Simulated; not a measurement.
# Bands of TaCl₃O along high-symmetry lines

A single layer of TaCl₃O with an oblique cell, 4.7 Å from its lowest to its highest nuclei, a = 4.983 Å and b = 6.307 Å in the plane at 37.8°. The plot shows bands computed with PBE (a plane-wave cutoff of 420 eV and 9 × 9 × 1 k-points). Dots are the computed points. Zero is the top of the valence band.

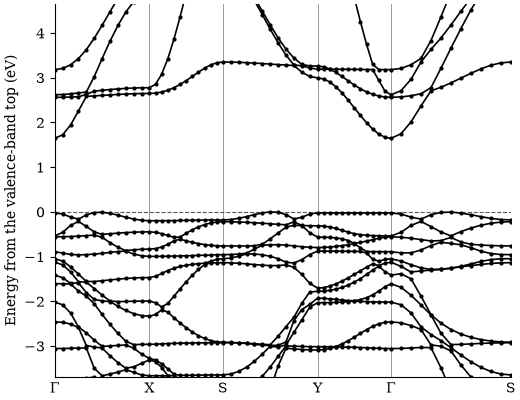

**Where on the path does the valence band peak?** Between S and Y (about 50 % of the way from S). Another maximum, between Γ and S (about 50 % of the way from Γ), lies only 3 meV lower.

**Where does the lowest empty state lie?** At Γ.

**Is the gap on this path direct, and how large is it?** Indirect, 1.65 eV; the smallest vertical gap is 1.67 eV.

Gaps from PBE tend to fall short of measured ones, often by a third or more. Spin–orbit coupling is left out.

Cost of the run (SCF and bands, PBE, TaCl3O, 5 atoms, k-mesh 9×9×1, cutoff 420 eV): 8.3 s of wall time on 4 threads of Intel Xeon Platinum 8375C at 2.90GHz (Ice Lake), shared host.
